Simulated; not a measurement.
# Searching the electronic states of V2O5

How much does the result for V2O5 depend on the starting moments? The same cell is run from several starts. V2O5 is taken in the coordinates of a database entry, unrelaxed (space group Pmn2_1), 14 atoms in the cell. Source: COD entry 1011174; the sample's temperature and pressure aren't taken into account.

Program: an electronic-structure code. Level of theory: DFT PBE+U, PAW, plane waves, scalar-relativistic; U − J = 3.25 eV on V d. These are calculated values, not measurements.

## 1. The structure to begin with

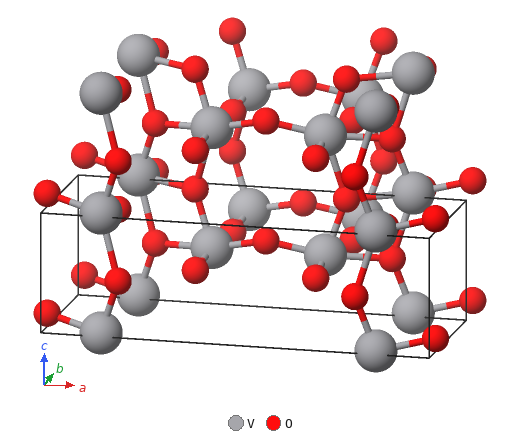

The starting structure, seen slightly off an axis (vanadium grey, oxygen red). 1×2×2 cells are drawn. Atoms on the faces are drawn again on the opposite ones.

Structure file:

```
CELL_PARAMETERS angstrom
11.48000 0.00000 0.00000
0.00000 4.36000 0.00000
0.00000 0.00000 3.55500
ATOMIC_POSITIONS crystal
V 0.14600 0.09500 0.00000
V 0.35400 0.90500 0.50000
V 0.85400 0.09500 0.00000
V 0.64600 0.90500 0.50000
O 0.00000 0.17000 0.11000
O 0.50000 0.83000 0.61000
O 0.15500 0.45000 0.92000
O 0.34500 0.55000 0.42000
O 0.84500 0.45000 0.92000
O 0.65500 0.55000 0.42000
O 0.19500 0.04000 0.46000
O 0.30500 0.96000 0.96000
O 0.80500 0.04000 0.46000
O 0.69500 0.96000 0.96000
```

Atoms are counted from 1 in the order of input.yaml (O14 and so on).

The first starts: parallel moments, plain SCF; opposed moments +--+, plain SCF; no spin polarisation; spin on, no moments given (the program may seed its own), plain SCF. Further starts follow from what these give.

“Plain SCF” means no search for lower states. 

Moments by site are taken inside atomic spheres; the rest lies between them.

## 2. Parallel moments, plain SCF

Contents of input.yaml:

```yaml
crystal:
  lattice:
    - [11.48, 0.0, 0.0]
    - [0.0, 4.36, 0.0]
    - [0.0, 0.0, 3.555]
  atoms:
    - { symbol: V, position: [0.146, 0.095, 0.0], spin: 2.0 }
    - { symbol: V, position: [0.354, 0.905, 0.5], spin: 2.0 }
    - { symbol: V, position: [0.854, 0.095, 0.0], spin: 2.0 }
    - { symbol: V, position: [0.646, 0.905, 0.5], spin: 2.0 }
    - { symbol: O, position: [0.0, 0.17, 0.11] }
    - { symbol: O, position: [0.5, 0.83, 0.61] }
    - { symbol: O, position: [0.155, 0.45, 0.92] }
    - { symbol: O, position: [0.345, 0.55, 0.42] }
    - { symbol: O, position: [0.845, 0.45, 0.92] }
    - { symbol: O, position: [0.655, 0.55, 0.42] }
    - { symbol: O, position: [0.195, 0.04, 0.46] }
    - { symbol: O, position: [0.305, 0.96, 0.96] }
    - { symbol: O, position: [0.805, 0.04, 0.46] }
    - { symbol: O, position: [0.695, 0.96, 0.96] }
magnetization:
  spin_polarized: true
hamiltonian:
  xc: pbe
  pseudopotentials: { kind: paw }
  hubbard: { sites: [{ species: V, l: d, u_eff: 3.25 }] }
basis:
  ecutwfc: 420
kpoints:
  mp_grid: { grid: [2, 3, 4] }
scf:
  occupations: { method: fermi_dirac, width: 0.05 }
  lower_state_search: "off"
output:
  forces: true
  stress: true
  write_density: true
  write_potential: true
  elf: true
  volumetric_format: npy
```

Run with:

```
$ dft run input.yaml --threads 4 --pin off --max-ram 9216MiB --backend cpu --events-out ev --progress --plain --runs-dir out
```

The log of the run:

```text
V: projections on atomic orbitals take those of the free atom [Ne] 3s2 3p6 3d3 4s2, of charge +0.00 (hamiltonian.pseudopotentials.projection_atoms); the dataset's partial waves leave at most 5.8e-7 of an orbital's norm unspanned inside its sphere
O: projections on atomic orbitals take those of the free atom [He] 2s2 2p4, of charge +0.00 (hamiltonian.pseudopotentials.projection_atoms); the dataset's partial waves leave at most 1.9e-8 of an orbital's norm unspanned inside its sphere
Engine: dft, x86_64-unknown-linux-gnu
Pseudopotentials: kind: paw
Pseudopotential: V, paw, valence charge 13, recommended cutoff 420 eV (normal), V.paw
Pseudopotential: O, paw, valence charge 6, recommended cutoff 420 eV (normal), O.paw
Functional definition: PBE
  parameter kappa = 0.804
  parameter beta = 0.06672455060314922
  exchange = pbe_x(kappa = kappa, mu = beta*pi^2/3)
  correlation = pbe_c(beta = beta)
Crystal: 14 atoms, lattice volume = 177.938 Å³
Basis set: ecut = 420 eV, 3467 PW (Γ), exchange–correlation on 160×60×48 points (8 copies of the dense FFT grid, shifted against one another)
Bands: 74, of which v1, the nominal top of the filled ones, is band 56 counted from 1 (55 counted from 0)
Symmetry: 4 space group operations
Space group: Pmn21 (ITA 31), of the structure as read, at distance tolerance 5.6e-5 Å
Magnetic group: BNS 31.123 (UNI 221), of the structure as read, at distance tolerance 5.6e-5 Å
k-points: 12 of 24 (time reversal used)
Non-local potential: V, projectors of the file, l = 0: 3, l = 1: 2, l = 2: 3, l = 3: 1
Non-local potential: O, projectors of the file, l = 0: 2, l = 1: 2, l = 2: 1
PAW form: soft (Blöchl's): semilocal exchange-correlation on the pseudo side does not see the compensation charge
PAW one-centre angular grid: V, 590 points (default); XC on 64 Gauss nodes
PAW one-centre angular grid: O, 110 points (default); XC on 64 Gauss nodes
Initial density: superposition of atomic densities (chi_scale 0.1, normalization cell, long waves kept (reshape's long-wave potential 0.04 eV rms))
Starting moments: Σ|m| = 8 μB on 4 of 14 sites
Initial wavefunctions: pseudopotential atomic-orbital guess
Functional: x = pbe(κ = 0.804, μ = 0.2195149727645171), c = pbe(β = 0.06672455060314922)
SCF iter   1: F=—  HF=-17312.462214 eV  |F-HF|=—  |Δ(HF+E_count)|=         —  Δρ=9.19e-2 (↑6.03e-2 ↓9.19e-2)  dr2=2.59e1  dr2_m=5.60e0  M=0.776 μB ∫|m|=6.303 μB  β_m=0.30  ethr=3.10e-3  ⟨swp⟩=6.0  Hψ=6207  notcnv=0  defer=1
preconditioner: auto → Kerker (q_TF=auto, 2.526 Å⁻¹)  [metal: Δε(μ)=0.018 eV  Ē_g=10.279 eV  σ=0.050 eV  W_gap=0.09  n_scr=48 (ndim 8)  ℏωp=24.9 eV  f_vac=0.099  D(μ)=8.29/eV (n_scr^D=76)]
spin=Collinear: Kerker preconditioning applied to the charge; magnetization (m = ρ↑ − ρ↓) channel mixes plain (no charge-response kernel on spin).
SCF iter   2: F=—  HF=-17311.191762 eV  |F-HF|=—  |Δ(HF+E_count)|=    1.27e0  Δρ=6.29e-2 (↑5.88e-2 ↓6.29e-2)  dr2=7.40e0  dr2_m=4.54e0  M=0.000 μB ∫|m|=4.853 μB  β_m=0.30  ethr=3.10e-3  ⟨swp⟩=2.2  Hψ=3006  notcnv=0  defer=219
preconditioner: auto → Resta (q_TF=auto, 2.526 Å⁻¹)  ε∞=6.6  [insulator: Δε(μ)=0.806 eV  Ē_g=10.503 eV  σ=0.050 eV  W_gap=1.00  n_scr=48 (ndim 8)  ℏωp=24.9 eV  f_vac=0.097  D(μ)=0.00/eV (n_scr^D=0)  ε∞_Penn≈6.6]
spin=Collinear: Resta preconditioning applied to the charge; magnetization (m = ρ↑ − ρ↓) channel mixes plain (no charge-response kernel on spin).
SCF iter   3: F=—  HF=-17311.030715 eV  |F-HF|=—  |Δ(HF+E_count)|=   1.61e-1  Δρ=4.82e-2 (↑3.54e-2 ↓4.82e-2)  dr2=3.79e0  dr2_m=2.34e0  M=0.000 μB ∫|m|=4.656 μB  β_m=0.30  ethr=3.10e-3  ⟨swp⟩=2.0  Hψ=2453  notcnv=0  defer=219
SCF iter   4: F=—  HF=-17310.689316 eV  |F-HF|=—  |Δ(HF+E_count)|=   3.41e-1  Δρ=3.21e-2 (↑3.09e-2 ↓3.21e-2)  dr2=7.90e-1  dr2_m=1.48e0  M=0.000 μB ∫|m|=4.000 μB  β_m=0.30  ethr=3.10e-3  ⟨swp⟩=2.0  Hψ=2366  notcnv=0  defer=219
SCF iter   5: F=—  HF=-17310.904384 eV  |F-HF|=—  |Δ(HF+E_count)|=   2.15e-1  Δρ=2.82e-2 (↑2.82e-2 ↓2.16e-2)  dr2=2.21e-1  dr2_m=9.67e-1  M=0.000 μB ∫|m|=3.463 μB  β_m=0.30  ethr=7.06e-4  ⟨swp⟩=2.5  Hψ=2865  notcnv=0  defer=223
SCF iter   6: F=—  HF=-17311.145831 eV  |F-HF|=—  |Δ(HF+E_count)|=   2.41e-1  Δρ=2.09e-2 (↑1.70e-2 ↓2.09e-2)  dr2=5.74e-2  dr2_m=5.82e-1  M=0.000 μB ∫|m|=3.146 μB  β_m=0.30  ethr=1.98e-4  ⟨swp⟩=2.0  Hψ=2746  notcnv=0  defer=223
SCF iter   7: F=—  HF=-17311.288647 eV  |F-HF|=—  |Δ(HF+E_count)|=   1.43e-1  Δρ=1.58e-2 (↑1.58e-2 ↓1.58e-2)  dr2=1.64e-2  dr2_m=4.04e-1  M=0.000 μB ∫|m|=2.766 μB  β_m=0.30  ethr=5.13e-5  ⟨swp⟩=2.0  Hψ=2462  notcnv=0  defer=223
SCF iter   8: F=—  HF=-17311.400610 eV  |F-HF|=—  |Δ(HF+E_count)|=   1.12e-1  Δρ=1.34e-2 (↑1.28e-2 ↓1.34e-2)  dr2=3.06e-3  dr2_m=2.79e-1  M=0.000 μB ∫|m|=2.466 μB  β_m=0.30  ethr=1.47e-5  ⟨swp⟩=2.0  Hψ=2866  notcnv=0  defer=223
SCF iter   9: F=—  HF=-17311.469078 eV  |F-HF|=—  |Δ(HF+E_count)|=   6.85e-2  Δρ=1.13e-2 (↑1.13e-2 ↓1.09e-2)  dr2=1.35e-3  dr2_m=2.01e-1  M=0.000 μB ∫|m|=2.191 μB  β_m=0.30  ethr=2.73e-6  ⟨swp⟩=2.0  Hψ=2505  notcnv=0  defer=223
Mixer restart at iter 9: flushing history
spin-set hold released at iteration 9 (site moments contracting): the magnetisation degrees of freedom join the quasi-Newton model from the next iteration; the mixer history was flushed
SCF iter  10: F=—  HF=-17311.518228 eV  |F-HF|=—  |Δ(HF+E_count)|=   4.91e-2  Δρ=9.59e-3 (↑9.59e-3 ↓9.39e-3)  dr2=8.92e-4  dr2_m=1.47e-1  M=0.000 μB ∫|m|=1.953 μB  β_m=0.40  ethr=1.20e-6  ⟨swp⟩=2.2  Hψ=2664  notcnv=0  defer=223
SCF iter  11: F=—  HF=-17311.634117 eV  |F-HF|=—  |Δ(HF+E_count)|=   1.16e-1  Δρ=5.08e-3 (↑5.08e-3 ↓4.32e-3)  dr2=1.50e-3  dr2_m=3.60e-2  M=0.000 μB ∫|m|=1.082 μB  β_m=0.82  ethr=7.97e-7  ⟨swp⟩=3.5  Hψ=4196  notcnv=0  defer=223
SCF iter  12: F=—  HF=-17311.689003 eV  |F-HF|=—  |Δ(HF+E_count)|=   5.49e-2  Δρ=3.94e-3 (↑2.91e-3 ↓3.94e-3)  dr2=8.81e-2  dr2_m=9.01e-4  M=-0.000 μB ∫|m|=0.164 μB  β_m=0.57  ethr=7.97e-7  ⟨swp⟩=3.0  Hψ=4111  notcnv=0  defer=221
SCF iter  13: F=—  HF=-17311.678291 eV  |F-HF|=—  |Δ(HF+E_count)|=   1.07e-2  Δρ=1.45e-3 (↑1.45e-3 ↓7.57e-4)  dr2=2.28e-3  dr2_m=1.67e-3  M=-0.000 μB ∫|m|=0.192 μB  β_m=0.71  ethr=7.97e-7  ⟨swp⟩=3.0  Hψ=3747  notcnv=0  defer=199
SCF iter  14: F=—  HF=-17311.680276 eV  |F-HF|=—  |Δ(HF+E_count)|=   1.98e-3  Δρ=3.47e-4 (↑2.65e-4 ↓3.47e-4)  dr2=1.14e-4  dr2_m=1.24e-4  M=-0.000 μB ∫|m|=0.045 μB  β_m=0.85  ethr=7.97e-7  ⟨swp⟩=2.3  Hψ=2941  notcnv=0  defer=199
SCF iter  15: F=—  HF=-17311.680512 eV  |F-HF|=—  |Δ(HF+E_count)|=   2.36e-4  Δρ=3.09e-4 (↑3.09e-4 ↓1.47e-4)  dr2=3.04e-4  dr2_m=1.65e-5  M=-0.000 μB ∫|m|=0.014 μB  β_m=0.71  ethr=1.01e-7  ⟨swp⟩=2.0  Hψ=2807  notcnv=0  defer=199
SCF iter  16: F=—  HF=-17311.680484 eV  |F-HF|=—  |Δ(HF+E_count)|=   2.83e-5  Δρ=5.39e-5 (↑3.60e-5 ↓5.39e-5)  dr2=2.86e-6  dr2_m=2.64e-6  M=-0.000 μB ∫|m|=0.004 μB  β_m=0.85  ethr=1.01e-7  ⟨swp⟩=2.0  Hψ=2533  notcnv=0  defer=199
SCF iter  17: F=—  HF=-17311.680496 eV  |F-HF|=—  |Δ(HF+E_count)|=   1.17e-5  Δρ=1.51e-5 (↑1.51e-5 ↓1.10e-5)  dr2=7.21e-7  dr2_m=9.57e-8  M=-0.000 μB ∫|m|=0.001 μB  β_m=0.84  ethr=2.56e-9  ⟨swp⟩=2.0  Hψ=2901  notcnv=0  defer=199
SCF iter  18: F=—  HF=-17311.680496 eV  |F-HF|=—  |Δ(HF+E_count)|=   9.38e-8  Δρ=9.82e-6 (↑7.49e-6 ↓9.82e-6)  dr2=4.89e-7  dr2_m=1.39e-8  M=-0.000 μB ∫|m|=0.000 μB  β_m=0.72  ethr=6.43e-10  ⟨swp⟩=2.0  Hψ=2533  notcnv=0  defer=199
iter 19 did not close the SCF: its close was put off for a magnetic moment that had not settled (scf_convergence_deferred on its scf_iter line)
SCF iter  19: F=-17311.680496 eV  HF=-17311.680496 eV  |F-HF|=1.25e-8  |Δ(HF+E_count)|=   5.07e-8  Δρ=3.00e-6 (↑1.90e-6 ↓3.00e-6)  dr2=3.07e-8  dr2_m=3.45e-9  M=0.000 μB ∫|m|=0.000 μB  β_m=0.79  ethr=8.93e-11  ⟨swp⟩=12.2  Hψ=11223  notcnv=0
iter 20 did not close the SCF: its close was put off for a magnetic moment that had not settled (scf_convergence_deferred on its scf_iter line)
SCF iter  20: F=-17311.680496 eV  HF=-17311.680496 eV  |F-HF|=4.15e-10  |Δ(HF+E_count)|=   5.98e-9  Δρ=9.55e-7 (↑6.69e-7 ↓9.55e-7)  dr2=4.39e-9  dr2_m=5.27e-10  M=0.000 μB ∫|m|=0.000 μB  β_m=0.90  ethr=2.74e-11  ⟨swp⟩=5.1  Hψ=8813  notcnv=0
SCF iter  21: F=-17311.680496 eV  HF=-17311.680496 eV  |F-HF|=5.75e-9  |Δ(HF+E_count)|=   3.22e-9  Δρ=1.11e-6 (↑1.11e-6 ↓8.69e-7)  dr2=7.34e-9  dr2_m=7.20e-11  M=0.000 μB ∫|m|=0.000 μB  ethr=3.92e-12  ⟨swp⟩=4.7  Hψ=7983  notcnv=0
WARN: the starting moments were not kept: the SCF closed with an absolute magnetisation of 3.1e-5 μB, where they sum to 8 μB in size (4 sites). That is at most 0.1 of that sum. Measured as dr2_m measures the in/out step, that magnetisation stands 1.0e-10 eV from none, at or under the dr2_threshold of 1.0e-7 eV: it is no larger than a step whose dr2_m would equal this threshold. The system may hold no moment; this SCF shows only that its start led to no more than that. To try another start: raise the starting moments (crystal.atoms[].spin, magnetization.per_species, magnetization.initial_magnetization, or on a non-collinear deck that types none of these the spinor_matrix: blocks that start its atoms; where the total moment is fixed, keep their sum and leave initial_magnetization as it is; typed ones take the place of any that the run laid by itself, positive ones on a crystal's lanthanoids without a Hubbard term where scf.initial_density.shell_occupations: [] is typed) or, if the notice of its spin-set hold's release reads "site moments contracting" or "site moments show no strong build", lengthen the hold (scf.mixing.spin_hold: { on: { confirm: 4 } }). Each may lead to a state that holds a moment. A second SCF, from the converged charge density, with the starting moments and any scf.initial_density.shell_occupations laid on it anew, would have followed, and was not run: the deck does not ask for one (magnetization.retry_lost_moments is false, the default). To let it run, set magnetization.retry_lost_moments: true and run the deck again, where that key's refused combinations let it; where memory then withholds it, that run's warning says so.
SCF 1 converged in 21 iterations: F = -17311.680496 eV  dr2 = 7.34e-9
SCF converged after 21 iterations
Magnetization: 0.0000 μB (56.0000 up, 56.0000 down)
Absolute magnetization: 0.0000 μB (∫|ρ↑−ρ↓|, with the PAW one-centre terms)
Spin contamination: 0.0000 ħ² per cell (⟨S²⟩ above its minimum at these occupations)
Per-site moments (μB) at R_I (Å): [(1.9328277102926527e-6, 0.6505535946880165), (1.932827710332831e-6, 0.6505535946880163), (1.9328277103799276e-6, 0.6505535946880165), (1.9328277102930496e-6, 0.6505535946880163), (-8.345907884640314e-7, 0.7226516460482642), (-8.345907884928347e-7, 0.7226516460482645), (-1.4654532030727707e-6, 0.6505535946880165), (-1.4654532030563768e-6, 0.6505535946880163), (-1.4654532030636858e-6, 0.6505535946880165), (-1.4654532031069063e-6, 0.6505535946880163), (-1.1164583971297614e-6, 0.7201804505594849), (-1.1164583970798305e-6, 0.7201804505594847), (-1.1164583971789999e-6, 0.7201804505594848), (-1.1164583971015364e-6, 0.7201804505594847)]
Free energy (F): -17311.680496 eV
Harris-Foulkes:  -17311.680496 eV  (|F-HF|=5.75e-9)
Internal energy: -17311.680496 eV  (E = F + TS)
E sigma→0 (E₀):  -17311.680496 eV
Fermi energy:    6.222911 eV
--- Per-component energies (eV) ---
  E_band       = -1387.128331
  E_kinetic    = 3108.539185
  E_local      = -11778.459006  (includes V_loc(G=0)·N_el)
  E_nonlocal   = 277.347732
  E_hartree    = 4864.358706
  E_xc         = -1259.557295
  E_vxc        = -1602.361023  (∫ρ·V_xc dr)
  E_hubbard    = 13.958358  (on-site DFT+U / exact-exchange correction)
  E_vhub       = 6.927803  (the Hubbard potential's part of the band-sum identity)
  E_paw        = -6019.315494  (= ΣΔE_a)
  E_vpaw       = -1127.870216  (= ΣTr[D̂ρ^β])
  E_aug_tail   = 0.025489  (compensation charges beyond the density's cutoff)
  E_ewald      = -6518.578170
  E_smearing   = -0.000000  (= −TS)
  E_closure    = 0.000000  (closes the sum)
  Σ components = -17311.680496   (vs F -17311.680496, Δ=0.00e0)
--- Forces (eV/Å), atoms counted from 1 ---
  atom   1  V      0.05108869     1.68921067    -2.05771566
  atom   2  V     -0.05108869    -1.68921067    -2.05771566
  atom   3  V     -0.05108869     1.68921067    -2.05771566
  atom   4  V      0.05108869    -1.68921067    -2.05771566
  atom   5  O      0.00000000    -3.65669848     0.60190204
  atom   6  O     -0.00000000     3.65669848     0.60190204
  atom   7  O      1.10687384     1.94300559     0.10659359
  atom   8  O     -1.10687384    -1.94300559     0.10659359
  atom   9  O     -1.10687384     1.94300559     0.10659359
  atom  10  O      1.10687384    -1.94300559     0.10659359
  atom  11  O     -1.80930264    -0.45135828     1.65017405
  atom  12  O      1.80930264     0.45135828     1.65017405
  atom  13  O      1.80930264    -0.45135828     1.65017405
  atom  14  O     -1.80930264     0.45135828     1.65017405
  max |Σ_I F_I| component: 1.20e-5 eV/Å
--- Stress (GPa, compression-positive) ---
       28.199412      -0.000000      -0.000000
       -0.000000       7.820307       0.000000
       -0.000000       0.000000      16.791203
  P = ⅓ Tr σ = 17.6036 GPa (176.036 kbar)
--- Band table (eV; the first three rows and the last of 24) ---
  k-point 0 ↑: bands = ["-59.8048", "-59.8023", "-59.7907", "-59.7877", "-33.8522", "-33.8143", "-33.7856", "-33.7821", "-33.7635", "-33.7358", "-33.7141", "-33.6712", "-33.6599", "-33.6336", "-33.6124", "-33.6067", "-13.4605", "-13.2869", "-12.0086", "-11.7365", "-11.6788", "-11.6754", "-11.2009", "-11.1638", "-10.9622", "-10.8713", "-0.5512", "-0.4814", "-0.4564", "-0.1948", "0.3227", "1.0168", "1.1582", "1.1984", "1.3335", "1.8570", "2.2361", "2.3119", "2.4226", "2.4534", "2.5338", "2.5659", "2.7560", "2.7618", "2.8865", "3.1876", "3.3022", "3.5580", "3.5795", "3.6849", "3.7475", "3.8819", "3.8996", "4.0523", "4.8418", "5.1901", "7.4490", "7.4835", "7.5501", "7.8367", "8.0071", "8.1512", "8.3187", "8.5046", "8.6208", "8.8313", "9.0491", "9.2704", "9.3392", "9.6897", "9.7460", "9.8278", "10.3896", "10.6608"]
  k-point 1 ↑: bands = ["-59.8016", "-59.7991", "-59.7916", "-59.7890", "-33.8432", "-33.8101", "-33.7885", "-33.7836", "-33.7632", "-33.7453", "-33.7365", "-33.7099", "-33.6617", "-33.6376", "-33.6294", "-33.6260", "-13.0777", "-12.8882", "-11.9987", "-11.6970", "-11.6441", "-11.6335", "-11.1526", "-11.1166", "-11.0228", "-10.9217", "-0.9030", "-0.8559", "-0.2298", "0.1621", "0.4395", "0.9959", "1.2190", "1.2512", "1.4831", "1.6421", "1.7447", "1.8613", "2.0726", "2.0843", "2.1448", "2.5425", "2.6479", "2.7803", "2.7842", "2.8499", "3.1152", "3.3394", "3.4768", "3.5426", "3.6838", "4.3632", "4.4276", "4.4453", "4.7226", "5.1935", "7.3888", "7.4023", "7.5780", "7.8038", "7.9764", "8.0267", "8.3527", "8.3660", "8.4994", "8.5250", "8.5916", "8.6624", "9.4167", "9.8251", "9.8883", "9.9403", "10.2865", "11.1249"]
  k-point 2 ↑: bands = ["-59.7953", "-59.7953", "-59.7929", "-59.7929", "-33.8188", "-33.8188", "-33.7984", "-33.7984", "-33.7633", "-33.7633", "-33.7385", "-33.7385", "-33.6635", "-33.6635", "-33.6368", "-33.6368", "-12.3297", "-12.3297", "-12.0682", "-12.0682", "-11.6381", "-11.6381", "-11.0819", "-11.0819", "-11.0230", "-11.0230", "-0.2395", "-0.2395", "-0.1843", "-0.1843", "0.4273", "0.4273", "1.0438", "1.0438", "1.2043", "1.2043", "1.3481", "1.3481", "1.6936", "1.6936", "2.3715", "2.3715", "2.7700", "2.7700", "2.7946", "2.7946", "3.0082", "3.0082", "3.2629", "3.2629", "4.0581", "4.0581", "4.5049", "4.5049", "5.0547", "5.0547", "7.2323", "7.2323", "7.9281", "7.9281", "7.9588", "7.9588", "8.1165", "8.1165", "8.8332", "8.8332", "8.8485", "8.8485", "9.7963", "9.7963", "10.0216", "10.0216", "10.3978", "10.3978"]
  k-point 11 ↓: bands = ["-59.7953", "-59.7953", "-59.7930", "-59.7930", "-33.8191", "-33.8191", "-33.8012", "-33.8012", "-33.7644", "-33.7644", "-33.7399", "-33.7399", "-33.6616", "-33.6616", "-33.6380", "-33.6380", "-12.2783", "-12.2783", "-12.0396", "-12.0396", "-11.6567", "-11.6567", "-11.0258", "-11.0258", "-10.9571", "-10.9571", "-0.3697", "-0.3697", "-0.0284", "-0.0284", "0.3331", "0.3331", "0.6196", "0.6196", "0.7858", "0.7858", "1.4684", "1.4684", "1.6349", "1.6349", "1.9838", "1.9838", "2.2491", "2.2491", "2.3486", "2.3486", "3.0240", "3.0240", "3.7190", "3.7190", "4.3913", "4.3913", "4.7434", "4.7434", "5.1151", "5.1151", "7.1812", "7.1812", "7.9198", "7.9198", "8.2180", "8.2180", "8.3689", "8.3689", "8.6513", "8.6513", "8.9288", "8.9288", "10.3044", "10.3044", "10.7992", "10.7992", "10.9504", "10.9504"]
Occupation matrices written to <dir>
```

It took 38 s on 4 threads of AMD EPYC 7R43 (Zen 3), shared host; peak memory 0.77 GiB.

End: non-magnetic, a gap of 1.89 eV on the k-mesh.

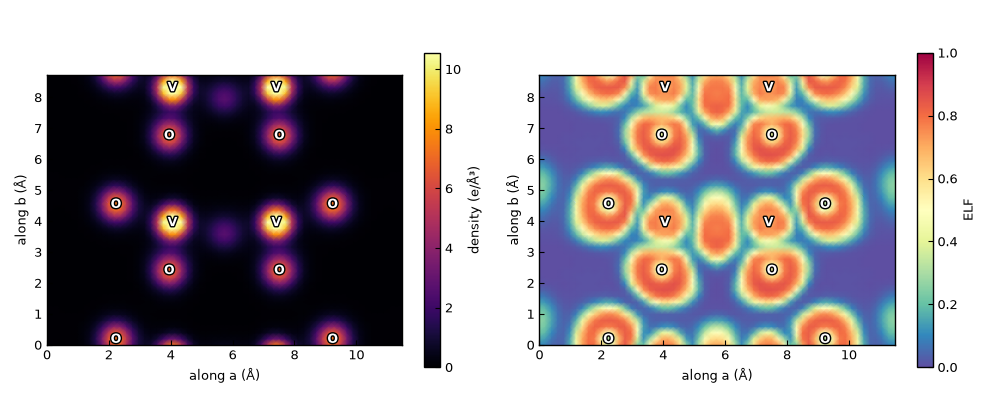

Density (left) and ELF (right) in a lattice plane of the grid's cell (edges 11.48 and 4.36 Å, at 0.460 of the third edge), which holds V and O. Only atoms in the plane are labelled; the density scale stops at 10.55 e/Å³. Both are smooth fields of the valence electrons: close to the nuclei they are not physical.

The highest ELF values outside the cores: 0.86 beside O, off the lines to its neighbours, 0.7 Å from O; 0.85 in the shell around O, 0.6 Å from O.

[end of part 1 of 2]
